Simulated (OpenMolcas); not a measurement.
Multiconfigurational calculation, with input and output: V⁴⁺

System: V⁴⁺, among 4 point charges of −1 e at 2.02 Å, tetrahedron (Td), whose field is part of the energies.
Method: state-averaged CASSCF, active space 1 electron in the shell 3d, basis ANO-RCC-VDZP, DKH2 scalar Hamiltonian, spin-orbit coupling by RASSI with atomic mean-field integrals (OpenMolcas).

**The input**
```
&GATEWAY
Coord
1

V 0.0 0.0 0.0
Basis=ANO-RCC-VDZP
Group=NoSym
NoMove
AngMom=0.0 0.0 0.0
AMFI
XField
4 Angstrom 0
1.166248 1.166248 1.166248 -1.000000
1.166248 -1.166248 -1.166248 -1.000000
-1.166248 1.166248 -1.166248 -1.000000
-1.166248 -1.166248 1.166248 -1.000000
&SEWARD
&RASSCF
FileOrb=start.orb
Symmetry=1
Spin=2
nActEl=1 0 0
Inactive=9
Ras2=5
CIRoot=5 5 1
SDav=5
CIMx=300
Iter=120 100
PrWF=0.3
OrbListing=Nothing
MaxOrb=0
>>> COPY $Project.JobIph JOB001
&RASSI
NrOfJobIphs=1 5
1 2 3 4 5
IphNames
JOB001
EJob
SpinOrbit
DIPRint=1.0
SOCoupling=1000.0
Subsets=2
Property=9
'ANGMOM' 1 'ANGMOM' 2 'ANGMOM' 3 'MLTPL  1' 1 'MLTPL  1' 2 'MLTPL  1' 3
'AMFI' 1 'AMFI' 2 'AMFI' 3
SOProperty=3
'ANGMOM' 1 'ANGMOM' 2 'ANGMOM' 3
```

The file start.orb holds starting orbitals from an earlier step. A driver script formed the levels outside the program, from RASSI's spin-orbit matrix and the active-space energies, averaged over the components of each term or state.

Launched with:
```bash
OMP_NUM_THREADS=1 MOLCAS_MEM=1689 MOLCAS_PROJECT=a pymolcas a.inp > a.log  # once for each step of the input, in one work folder
```

**Output (extracts)**
```
--- SEWARD ---
Basis set label: V.ANO-RCC...5S4P2D1F.

      Electronic valence basis set:
      ------------------
      Associated Effective Charge  23.000000 au
      Associated Actual Charge     23.000000 au
      Nuclear Model: Point charge

      Shell  nPrim  nBasis  Cartesian Spherical Contaminant
         s      21       5        X
         p      15       4        X
         d      10       2                 X
         f       6       1                 X
                  Relativistic Douglas-Kroll-Hess integrals:
                    - DKH order of Hamiltonian: 2
                    - DKH order of Properties : 0
                  Atomic mean-field integrals
--- RASSCF ---
Wave function specifications:
      -----------------------------

      Number of closed shell electrons          18
      Number of electrons in active shells       1
      Max number of holes in RAS1 space          0
      Max nr of electrons in RAS3 space          0
      Number of inactive orbitals                9
      Number of active orbitals                  5
      Number of secondary orbitals              20
      Spin quantum number                      0.5
      State symmetry                             1
Orbital specifications:
      -----------------------

      Symmetry species                           1
                                                 a
      Frozen orbitals                            0
      Inactive orbitals                          9
      Active orbitals                            5
      RAS1 orbitals                              0
      RAS2 orbitals                              5
      RAS3 orbitals                              0
      Secondary orbitals                        20
      Deleted orbitals                           0
      Number of basis functions                 34
      Number of CSFs                             5
      Number of root(s) required                 5
      Iter CI   SX   CI       RASSCF       Energy    max ROT     max BLB   max BLB  Level Ln srch  Step   QN
          iter iter root      energy       change     param      element    value   shift minimum  type update
 Nr of preliminary CI iterations:   1
        1   1    7    0  -948.60070228    0.00E+00  -3.37E-01*   7  20 1 -5.27E-01*  0.00   0.00    SX    NO
        2   1    6    0  -948.87322281   -2.73E-01* -5.39E-02    8  21 1  8.28E-02*  0.03   0.00    SX    NO
        3   1    5    0  -948.87711207   -3.89E-03* -2.53E-02    9  22 1 -1.26E-02*  0.00   0.00    SX    NO
        4   1    5    0  -948.87750626   -3.94E-04*  1.02E-02    9  22 1  5.21E-03*  0.00   0.00    SX    NO
        5   1    5    0  -948.87756623   -6.00E-05* -2.82E-03    9  22 1 -2.00E-03*  0.00   0.69    QN   YES
        6   1    4    0  -948.87758107   -1.48E-05* -6.18E-04    9  22 1 -1.01E-04*  0.00   0.99    QN   YES
        7   1    4    0  -948.87758117   -9.58E-08*  2.22E-04    7  20 1  7.24E-05   0.00   0.63    QN   YES
        8   1    3    0  -948.87758122   -4.94E-08* -3.79E-06    8  13 1  1.53E-05   0.00   1.01    QN   YES
        9   1    3    0  -948.87758122   -2.46E-10   1.90E-06    9  10 1  5.06E-06   0.00   1.40    QN   YES
      Convergence after  9 iterations
       10   1    3    0  -948.87758122   -2.86E-11   1.90E-06   12  25 1  1.45E-07   0.00   1.40    QN   YES
      Natural orbitals and occupation numbers for root  1
      sym 1:   0.000000   0.000000   1.000000   0.000000  -0.000000
      Natural orbitals and occupation numbers for root  2
      sym 1:  -0.000000   0.000000  -0.000000   0.000000   1.000000
      Natural orbitals and occupation numbers for root  3
      sym 1:   1.000000   0.000000  -0.000000   0.000000  -0.000000
::    RASSCF root number  1 Total energy:   -948.87988951
::    RASSCF root number  2 Total energy:   -948.87988951
::    RASSCF root number  3 Total energy:   -948.87604235
::    RASSCF root number  4 Total energy:   -948.87604235
::    RASSCF root number  5 Total energy:   -948.87604235
--- RASSI ---
SPIN-FREE ENERGIES:
  (Shifted by EMIN (a.u.) =       -948.8798895120)

 SF State       Relative EMIN(au)   Rel lowest level(eV)    D:o, cm**(-1)      L_eff

     1             0.0000000000        0.0000000000              0.0000         2.0
     2             0.0000000000        0.0000000000              0.0000         2.0
     3             0.0038471603        0.1046865646            844.3541         2.0
     4             0.0038471603        0.1046865646            844.3541         2.0
     5             0.0038471603        0.1046865646            844.3541         2.0
     Dipole printing threshold changed to   1.00000000E+00

++ Dipole transition strengths (spin-free states):
   -----------------------------------------------
     for osc. strength at least  1.00000000E+00

  ( Max oscillator strength is only    2.0307714474284808E-009 )
--
Eigenvalues of complex Hamiltonian:
   -----------------------------------
  (Shifted by EMIN (a.u.) =       -948.8798895120)

 SO State       Relative EMIN(au)   Rel lowest level(eV)    D:o, cm**(-1)     J-value

     1            -0.0004626999        0.0000000000              0.0000         1.2
     2            -0.0004626999        0.0000000000              0.0000         1.3
     3            -0.0004626999        0.0000000000              0.0000         1.4
     4            -0.0004626999        0.0000000000              0.0000         1.7
     5             0.0037706381        0.1151949961            929.1103         1.3
     6             0.0037706381        0.1151949961            929.1103         1.3
     7             0.0037706381        0.1151949961            929.1103         2.2
     8             0.0037706381        0.1151949961            929.1103         2.2
     9             0.0049256046        0.1466232354           1182.5961         2.0
    10             0.0049256046        0.1466232354           1182.5961         2.0
Weights of the five most important spin-orbit-free states for each spin-orbit state.

 SO State  Total energy (au)           Spin-free states, spin, and weights
 -------------------------------------------------------------------------------------------------------
    1        -0.000463       2 0.5  0.6256    1 0.5  0.2651    3 0.5  0.0595    5 0.5  0.0483    4 0.5  0.0014
    2        -0.000463       2 0.5  0.5373    1 0.5  0.3534    5 0.5  0.0647    3 0.5  0.0299    4 0.5  0.0147
    3        -0.000463       2 0.5  0.4547    1 0.5  0.4360    4 0.5  0.0591    3 0.5  0.0352    5 0.5  0.0150
    4        -0.000463       1 0.5  0.7269    2 0.5  0.1638    4 0.5  0.0705    3 0.5  0.0211    5 0.5  0.0176
    5         0.003771       5 0.5  0.5829    3 0.5  0.1749    4 0.5  0.1329    2 0.5  0.1036    1 0.5  0.0057
    6         0.003771       5 0.5  0.5829    3 0.5  0.1736    4 0.5  0.1342    2 0.5  0.1036    1 0.5  0.0057
    7         0.003771       4 0.5  0.4596    3 0.5  0.4202    1 0.5  0.1036    5 0.5  0.0109    2 0.5  0.0057
    8         0.003771       4 0.5  0.4609    3 0.5  0.4189    1 0.5  0.1036    5 0.5  0.0109    2 0.5  0.0057
    9         0.004926       3 0.5  0.3333    4 0.5  0.3333    5 0.5  0.3333    2 0.5  0.0000    1 0.5  0.0000
   10         0.004926       4 0.5  0.3333    3 0.5  0.3333    5 0.5  0.3333    2 0.5  0.0000    1 0.5  0.0000
 -------------------------------------------------------------------------------------------------------
```

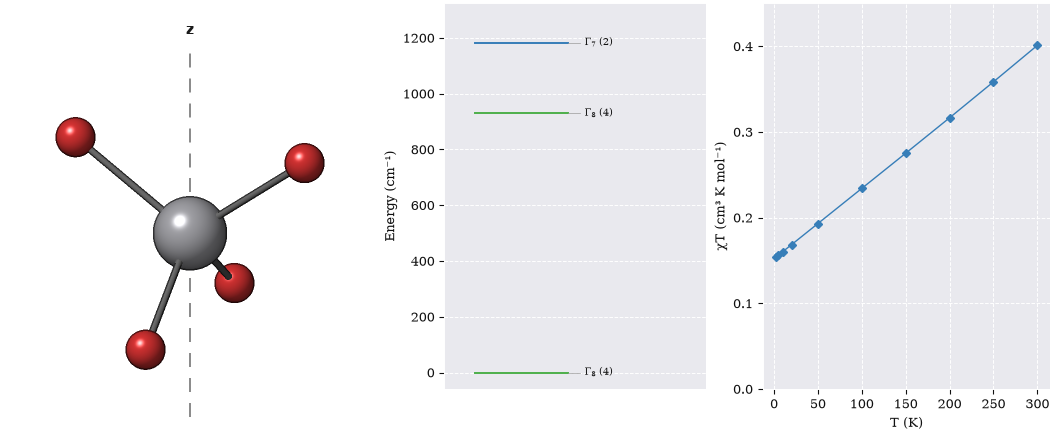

**Figure 1.** V⁴⁺ (3d) among 4 point charges of −1 e at 2.02 Å, arranged as: tetrahedron (Td), with its levels and susceptibility. Labels give the representation in O, Td, D4 or D3 as the site allows (double group for half-integer spin) where it could be assigned and, in brackets, the degeneracy; spin-free states, where drawn, share the zero of the spin-orbit levels. Powder susceptibility by Van Vleck's formula. The ground level is Γ₈, 4-fold degenerate, 100 % from states of spin multiplicity 2. The next level lies at 929 cm⁻¹ (Γ₈). χT is 0.154 cm³ K mol⁻¹ at 2 K and 0.401 at 300 K, an effective moment of 1.79 μB.

**Summary**

| quantity | value |
| --- | --- |
| outcome | converged |
| energy of the lowest spin-free term | −948.87989 hartree |
| energy of the lowest spin-orbit level | −948.88035 hartree |
| largest spread among components of a term | 0.0 cm⁻¹ |
| hardware | 1 thread of Arm Neoverse V2, 24 GiB of memory available, shared host |
| wall time | 1.4 s |

**Remarks**

To bear in mind: point charges lack covalency, field too small at true ligand charges.
